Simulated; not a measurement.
Geometry relaxation of Si6HCl (part 1 of 3)

System: Si6HCl (slab, 8 atoms in the cell).
Method: DFT PBE+D3(BJ), scalar-relativistic, plane waves, PAW, spin-polarised.

The structure derives from an entry of the Crystallography Open Database. The input holds or restrains some coordinates. Forces given for the steps count only the free coordinates.

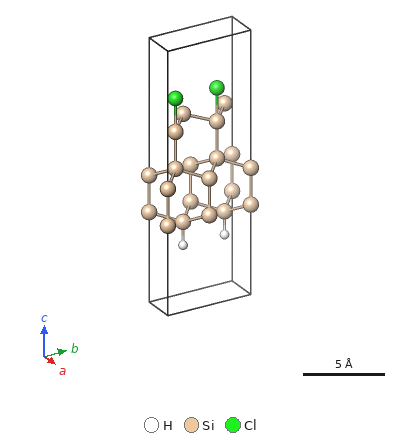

Figure 1. The starting structure (ball-and-stick view of the 1 × 2 repeat of the cell, with the vacuum cut short, seen slightly off an axis). An atom can appear more than once, as a periodic image.

Input file
```yaml
crystal:
  lattice:
    - [3.8335956036, 0.0, 0.0]
    - [-1.9167978018, 3.3199911805, 0.0]
    - [0.0, 0.0, 27.5327648317]
  atoms:
    - { symbol: H, position: [0.3333333333, 0.6666666667, 0.3087230815] }
    - { symbol: Si, position: [0.3333333333, 0.6666666667, 0.3628404216] }
    - { symbol: Si, position: [0.0, 0.0, 0.391262174] }
    - { symbol: Si, position: [0.0, 0.0, 0.476569345] }
    - { symbol: Si, position: [0.6666666667, 0.3333333333, 0.5045997886] }
    - { symbol: Si, position: [0.6666666667, 0.3333333333, 0.5904412494] }
    - { symbol: Si, position: [0.3333333333, 0.6666666667, 0.6134457987] }
    - { symbol: Cl, position: [0.6666666667, 0.3333333333, 0.6679263425], spin: 1.0 }
basis:
  ecutwfc: 420
kpoints:
  mp_grid: { grid: [9, 9, 1] }
hamiltonian:
  xc: pbe
  dispersion: d3bj
scf:
  occupations: { method: gaussian, width: 0.05 }
output:
  forces: true
  eigenvalues: true
  populations: true
  write_density: true
  write_potential: true
  elf: true
  volumetric_format: npy
magnetization:
  spin_polarized: true
relax:
  adjacent_minimum: "off"
  f_tol: 0.03
  max_steps: 70
  constraints: [{ sites: [0, 1, 2] }]
efield:
  axis: 3
  dipole_correction: true
```

Launch command:
```bash
dft run input.yaml --threads 1 --pin off --max-ram 2560MiB --backend cpu --events-out ev --progress --plain --runs-dir out
```

Log
```
Engine: dft, x86_64-unknown-linux-gnu
Pseudopotentials: kind: paw
Pseudopotential: H, paw, valence charge 1, recommended cutoff 420 eV (normal), H.paw
Pseudopotential: Si, paw, valence charge 4, recommended cutoff 420 eV (normal), Si.paw
Pseudopotential: Cl, paw, valence charge 7, recommended cutoff 420 eV (normal), Cl.paw
Functional definition: PBE
  parameter kappa = 0.804
  parameter beta = 0.06672455060314922
  exchange = pbe_x(kappa = kappa, mu = beta*pi^2/3)
  correlation = pbe_c(beta = beta)
Crystal: 8 atoms, lattice volume = 350.423 Å³
Basis set: ecut = 420 eV, 6789 PW (Γ), exchange–correlation on 54×54×384 points (8 copies of the dense FFT grid, shifted against one another)
Bands: 25, of which v1, the nominal top of the filled ones, is band 16 counted from 1 (15 counted from 0)
Symmetry: 6 space group operations
k-points: 12 of 81 (time reversal used)
Non-local potential: H, projectors of the file, l = 0: 2, l = 1: 1
Non-local potential: Si, projectors of the file, l = 0: 2, l = 1: 2, l = 2: 2
Non-local potential: Cl, projectors of the file, l = 0: 2, l = 1: 2, l = 2: 2
PAW form: soft (Blöchl's): semilocal exchange-correlation on the pseudo side does not see the compensation charge
PAW one-centre angular grid: H, 110 points (default); XC on 64 Gauss nodes
PAW one-centre angular grid: Si, 110 points (default); XC on 64 Gauss nodes
PAW one-centre angular grid: Cl, 110 points (default); XC on 64 Gauss nodes
Initial density: superposition of atomic densities (neutral atoms: chi_scale 0, normalization atom)
Starting moments: Σ|m| = 1 μB on 1 of 8 sites
Initial wavefunctions: pseudopotential atomic-orbital guess
Functional: x = pbe(κ = 0.804, μ = 0.2195149727645171), c = pbe(β = 0.06672455060314922)
SCF iter   1: F=—  HF=-4911.592489 eV  |F-HF|=—  |Δ(HF+E_count)|=         —  Δρ=1.90e-2 (↑1.86e-2 ↓1.90e-2)  dr2=5.77e0  dr2_m=2.18e-1  M=0.000 μB ∫|m|=0.194 μB  β_m=0.30  ethr=3.10e-3  p=-0.000 e·Å  D=-3.19e-8 V/Å  ΔV_dip=0.00 eV  dr2_dipole=3.64e-1  V_vac-E_F(+/−)=6.24/6.24 eV  ⟨swp⟩=10.4  Hψ=4338  notcnv=0
efield: sawtooth ramp at fractional position 0.9383 (placed from the atoms, in the widest stretch of the axis that holds none; the zero of the levels goes with the place), width 0.1000; the density the first Hamiltonian is built on has a dipole p = -0.000 e·Å; the dipole correction subtracts the counter field D = -3.19e-8 V/Å, which shifts the + side's vacuum level by +0.00 eV against the − side's; the planar-averaged density in the ramp window peaks in size at 6.9e-7 e/Å³
preconditioner: auto → none  [insulator: Δε(μ)=1.006 eV  Ē_g=8.775 eV  σ=0.050 eV  W_gap=1.00  n_scr=16 (ndim 8)  ℏωp=11.0 eV  f_vac=0.533  D(μ)=0.00/eV (n_scr^D=0)  ε∞_Penn≈2.6]
SCF iter   2: F=—  HF=-4912.266085 eV  |F-HF|=—  |Δ(HF+E_count)|=   6.74e-1  Δρ=1.57e-2 (↑1.16e-2 ↓1.57e-2)  dr2=3.73e1  dr2_m=1.14e-1  M=0.257 μB ∫|m|=0.265 μB  β_m=0.30  ethr=3.10e-3  p=0.356 e·Å  D=1.84e-1 V/Å  ΔV_dip=-5.06 eV  dr2_dipole=1.59e1  V_vac-E_F(+/−)=2.43/7.50 eV  ⟨swp⟩=5.2  Hψ=1596  notcnv=0  defer=94  κ⁻¹=1.0e0(r=1)
preconditioner: auto → LDOS  [metal: Δε(μ)=0.012 eV  Ē_g=8.459 eV  σ=0.050 eV  W_gap=0.13  n_scr=16 (ndim 8)  ℏωp=10.9 eV  f_vac=0.538  D(μ)=6.52/eV (n_scr^D=16)]
spin=Collinear: LDOS preconditioning applied to the charge; magnetization (m = ρ↑ − ρ↓) channel mixes plain (no charge-response kernel on spin).
SCF iter   3: F=—  HF=-4910.934526 eV  |F-HF|=—  |Δ(HF+E_count)|=    1.33e0  Δρ=1.23e-2 (↑1.17e-2 ↓1.23e-2)  dr2=2.22e0  dr2_m=6.46e-2  M=0.000 μB ∫|m|=0.099 μB  β_m=0.30  ethr=3.10e-3  p=0.027 e·Å  D=1.37e-2 V/Å  ΔV_dip=-0.38 eV  dr2_dipole=5.27e-2  V_vac-E_F(+/−)=5.43/5.80 eV  ⟨swp⟩=4.6  Hψ=1301  notcnv=0  defer=46  κ⁻¹=1.9e-3(r=2)
SCF iter   4: F=—  HF=-4910.423625 eV  |F-HF|=—  |Δ(HF+E_count)|=   5.11e-1  Δρ=4.09e-3 (↑3.81e-3 ↓4.09e-3)  dr2=1.42e-1  dr2_m=3.47e-2  M=0.000 μB ∫|m|=0.075 μB  β_m=0.30  ethr=3.10e-3  p=0.009 e·Å  D=4.43e-3 V/Å  ΔV_dip=-0.12 eV  dr2_dipole=3.26e-2  V_vac-E_F(+/−)=4.58/4.70 eV  ⟨swp⟩=3.4  Hψ=1359  notcnv=0  defer=74  κ⁻¹=2.5e-4(r=3)
SCF iter   5: F=—  HF=-4910.427449 eV  |F-HF|=—  |Δ(HF+E_count)|=   3.82e-3  Δρ=2.77e-3 (↑2.77e-3 ↓2.53e-3)  dr2=2.18e-2  dr2_m=1.86e-2  M=0.000 μB ∫|m|=0.058 μB  β_m=0.30  ethr=4.43e-4  p=-0.020 e·Å  D=-1.03e-2 V/Å  ΔV_dip=0.28 eV  dr2_dipole=2.05e-3  V_vac-E_F(+/−)=4.74/4.46 eV  ⟨swp⟩=2.5  Hψ=883  notcnv=0  defer=74  κ⁻¹=3.4e-5(r=4)
SCF iter   6: F=—  HF=-4910.440587 eV  |F-HF|=—  |Δ(HF+E_count)|=   1.31e-2  Δρ=1.84e-3 (↑1.84e-3 ↓1.81e-3)  dr2=1.74e-3  dr2_m=1.01e-2  M=0.000 μB ∫|m|=0.044 μB  β_m=0.30  ethr=6.80e-5  p=-0.024 e·Å  D=-1.24e-2 V/Å  ΔV_dip=0.34 eV  dr2_dipole=2.83e-4  V_vac-E_F(+/−)=4.71/4.37 eV  ⟨swp⟩=2.9  Hψ=1098  notcnv=0  defer=68  κ⁻¹=9.9e-6(r=5)
SCF iter   7: F=—  HF=-4910.445555 eV  |F-HF|=—  |Δ(HF+E_count)|=   4.97e-3  Δρ=1.34e-3 (↑1.31e-3 ↓1.34e-3)  dr2=6.31e-4  dr2_m=5.45e-3  M=0.000 μB ∫|m|=0.034 μB  β_m=0.30  ethr=5.45e-6  p=-0.020 e·Å  D=-1.02e-2 V/Å  ΔV_dip=0.28 eV  dr2_dipole=1.14e-4  V_vac-E_F(+/−)=4.69/4.41 eV  ⟨swp⟩=2.6  Hψ=989  notcnv=0  defer=68
Mixer restart at iter 7: flushing history
spin-set hold released at iteration 7 (site moments contracting): the magnetisation degrees of freedom join the quasi-Newton model from the next iteration; the mixer history was flushed
SCF iter   8: F=—  HF=-4910.447953 eV  |F-HF|=—  |Δ(HF+E_count)|=   2.40e-3  Δρ=9.84e-4 (↑9.65e-4 ↓9.84e-4)  dr2=1.98e-4  dr2_m=2.97e-3  M=0.000 μB ∫|m|=0.026 μB  β_m=0.65  ethr=1.97e-6  p=-0.018 e·Å  D=-9.52e-3 V/Å  ΔV_dip=0.26 eV  dr2_dipole=6.88e-6  V_vac-E_F(+/−)=4.68/4.42 eV  ⟨swp⟩=2.7  Hψ=862  notcnv=0  defer=68
density mixer auto → msr1: a metal under ldos (density of states about μ 0.37 of a free-electron gas's, 16 screened modes)
SCF iter   9: F=—  HF=-4910.450894 eV  |F-HF|=—  |Δ(HF+E_count)|=   2.94e-3  Δρ=1.02e-4 (↑1.02e-4 ↓9.48e-5)  dr2=4.00e-4  dr2_m=2.58e-5  M=0.000 μB ∫|m|=0.005 μB  β_m=0.57  ethr=6.18e-7  p=-0.019 e·Å  D=-1.00e-2 V/Å  ΔV_dip=0.28 eV  dr2_dipole=1.53e-4  V_vac-E_F(+/−)=4.67/4.39 eV  ⟨swp⟩=3.1  Hψ=1221  notcnv=0  defer=62
SCF iter  10: F=—  HF=-4910.450874 eV  |F-HF|=—  |Δ(HF+E_count)|=   2.00e-5  Δρ=3.53e-5 (↑3.53e-5 ↓3.02e-5)  dr2=7.42e-6  dr2_m=3.18e-6  M=0.000 μB ∫|m|=0.003 μB  β_m=0.62  ethr=7.03e-8  p=-0.018 e·Å  D=-9.06e-3 V/Å  ΔV_dip=0.25 eV  dr2_dipole=7.21e-7  V_vac-E_F(+/−)=4.66/4.41 eV  ⟨swp⟩=22.3  Hψ=6842  notcnv=0
SCF iter  11: F=—  HF=-4910.450882 eV  |F-HF|=—  |Δ(HF+E_count)|=   7.64e-6  Δρ=1.91e-5 (↑1.68e-5 ↓1.91e-5)  dr2=5.00e-6  dr2_m=9.24e-7  M=0.000 μB ∫|m|=0.002 μB  β_m=0.60  ethr=2.32e-8  p=-0.018 e·Å  D=-9.24e-3 V/Å  ΔV_dip=0.25 eV  dr2_dipole=1.21e-7  V_vac-E_F(+/−)=4.66/4.41 eV  ⟨swp⟩=15.3  Hψ=5293  notcnv=0
SCF iter  12: F=—  HF=-4910.450884 eV  |F-HF|=—  |Δ(HF+E_count)|=   2.13e-6  Δρ=9.52e-6 (↑8.97e-6 ↓9.52e-6)  dr2=4.76e-7  dr2_m=2.54e-7  M=0.000 μB ∫|m|=0.001 μB  β_m=0.62  ethr=1.56e-8  p=-0.018 e·Å  D=-9.16e-3 V/Å  ΔV_dip=0.25 eV  dr2_dipole=1.54e-8  V_vac-E_F(+/−)=4.66/4.41 eV  ⟨swp⟩=13.9  Hψ=4962  notcnv=0
SCF iter  13: F=—  HF=-4910.450885 eV  |F-HF|=—  |Δ(HF+E_count)|=   8.28e-7  Δρ=4.75e-6 (↑4.75e-6 ↓3.84e-6)  dr2=2.02e-7  dr2_m=5.18e-8  M=0.000 μB ∫|m|=0.001 μB  β_m=0.55  ethr=1.49e-9  p=-0.018 e·Å  D=-9.20e-3 V/Å  ΔV_dip=0.25 eV  dr2_dipole=2.48e-8  V_vac-E_F(+/−)=4.66/4.41 eV  ⟨swp⟩=12.9  Hψ=4723  notcnv=0
SCF iter  14: F=—  HF=-4910.450885 eV  |F-HF|=—  |Δ(HF+E_count)|=   1.66e-7  Δρ=1.84e-6 (↑1.84e-6 ↓1.84e-6)  dr2=5.10e-9  dr2_m=1.06e-8  M=0.000 μB ∫|m|=0.000 μB  β_m=0.73  ethr=6.30e-10  p=-0.018 e·Å  D=-9.18e-3 V/Å  ΔV_dip=0.25 eV  dr2_dipole=3.89e-10  V_vac-E_F(+/−)=4.66/4.41 eV  ⟨swp⟩=11.3  Hψ=3998  notcnv=0
SCF iter  15: F=-4910.450885 eV  HF=-4910.450885 eV  |F-HF|=4.65e-9  |Δ(HF+E_count)|=   4.40e-8  Δρ=7.55e-7 (↑7.55e-7 ↓7.54e-7)  dr2=1.07e-9  dr2_m=1.72e-9  M=0.000 μB ∫|m|=0.000 μB  ethr=1.59e-11  p=-0.018 e·Å  D=-9.18e-3 V/Å  ΔV_dip=0.25 eV  dr2_dipole=1.06e-10  V_vac-E_F(+/−)=4.66/4.41 eV  ⟨swp⟩=9.9  Hψ=3943  notcnv=0
WARN: the starting moments were not kept: the SCF closed with an absolute magnetisation of 1.2e-4 μB, where they sum to 1 μB in size (1 site). That is at most 0.1 of that sum. Measured as dr2_m measures the in/out step, that magnetisation stands 1.3e-9 eV from none, at or under the dr2_threshold of 2.3e-5 eV: it is no larger than a step whose dr2_m would equal this threshold. The system may hold no moment; this SCF shows only that its start led to no more than that. To try another start: raise the starting moments (crystal.atoms[].spin, magnetization.per_species, magnetization.initial_magnetization, or on a non-collinear deck that types none of these the spinor_matrix: blocks that start its atoms; where the total moment is fixed, keep their sum and leave initial_magnetization as it is; typed ones take the place of any that the run laid by itself, positive ones on a crystal's lanthanoids without a Hubbard term where scf.initial_density.shell_occupations: [] is typed) or, if the notice of its spin-set hold's release reads "site moments contracting" or "site moments show no strong build", lengthen the hold (scf.mixing.spin_hold: { on: { confirm: 4 } }). Each may lead to a state that holds a moment. A second SCF, from the converged charge density, with the starting moments and any scf.initial_density.shell_occupations laid on it anew, would have followed, and was not run: the deck does not ask for one (magnetization.retry_lost_moments is false, the default). To let it run, set magnetization.retry_lost_moments: true and run the deck again, where that key's refused combinations let it; where memory then withholds it, that run's warning says so.
SCF 1 converged in 15 iterations: F = -4910.450885 eV  dr2 = 1.07e-9
  greatest PAW one-centre occupation: 0.921 electrons in one spin orbital (limit 2), on the Cl atom at site 7 (counted from 0), in its partial waves of l = 0
relax step   1: F+E_penalty+E_count = -4910.45088500 eV  Δ(F+E_penalty+E_count) = +0.000e0 eV  max|allowed force component| = 4.682e0 eV/Å  Δτ_max = 0.0000 Å  (15 SCF iters, dr2 threshold 2.25e-5 eV, accepted)
Initial density: handed on by an earlier stage of this run
Starting moments: Σ|m| = 1 μB on 1 of 8 sites; this step starts from the density that it was given
Initial wavefunctions: those handed on with the density
iter 1 solved again at ethr=2.47e-3 eV; its pass at ethr=3.10e-3 eV (dr2=7.91e-1 eV) is discarded
```

Time and hardware: the PBE+D3(BJ) relaxation behind this (8 atoms in its input) took 4.2 min on one thread of Intel Xeon Platinum 8375C (Ice Lake), with a peak memory of 0.65 GiB. The host was shared, so the time is rough. The program was a development build.
